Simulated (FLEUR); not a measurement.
# MnV: fixed-moment calculation

MnV (space group Pm3̄m, No. 221), with a = 2.900 Å. The total spin moment was held at a series of values (the cell holds 2 atoms), computed with PBE in FLEUR (12 × 12 × 12 k-points). Energies count from the state without a moment.

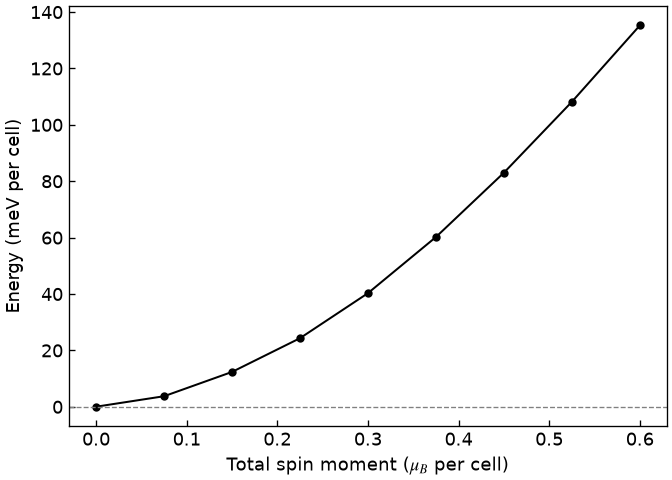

The energy is lowest without a moment, so the crystal doesn't turn ferromagnetic by itself at this level. A moment of 0.07 μB per cell costs 3.7 meV. Only uniform moments are compared here; antiferromagnetic orders would need separate runs.

Wall times in the study that this comes from, which may hold more runs than are used here (FLEUR, SCF, MnV, 2 atoms, k-mesh 12×12×12), all on 4 MPI ranks of Intel Xeon 6975P-C (Granite Rapids), shared host:

| level | runs | wall time |
| --- | --- | --- |
| PBE, LAPW, spin-polarised | 9 | 9.6 to 16 s each |
| PBE, LAPW | 1 | 5.5 s |
